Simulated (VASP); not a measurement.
# Electron bands of Zn

Zinc (Zn) in the hexagonal space group P6₃/mmc, a = 2.734 Å and c = 5.075 Å. The bands below were taken from an r²SCAN calculation by VASP (17 × 17 × 8 k-points). Zero is the Fermi level.

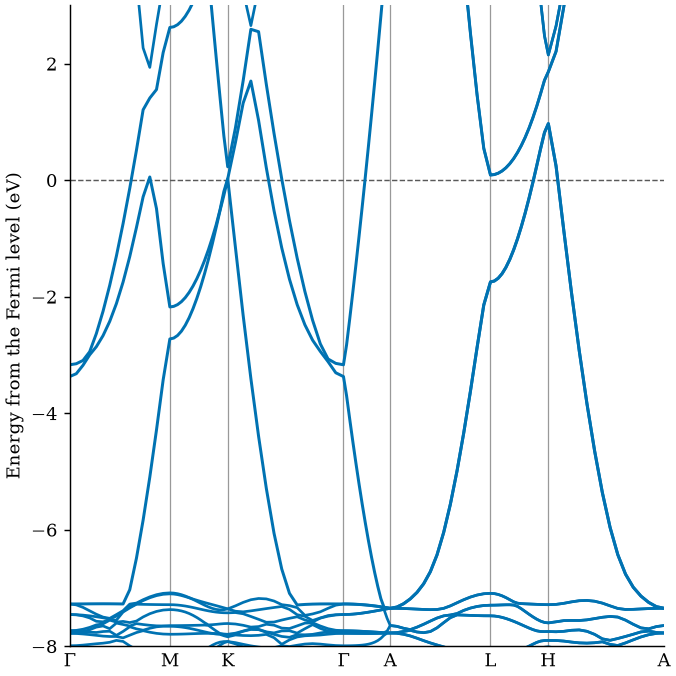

Three bands cross the Fermi level on these lines, so there is no gap. The lowest of them runs from −7.35 eV at A to 0.97 eV at H. Another, higher up, runs from −7.35 eV at A to 1.70 eV between K and Γ (about 20 % of the way from K).

Cost of the run (VASP, SCF and bands, r2SCAN, Zn, 2 atoms, k-mesh 17×17×8, cutoff 400 eV): 2.5 min of wall time on 2 MPI ranks of Intel Xeon 6975P-C (Granite Rapids), shared host.
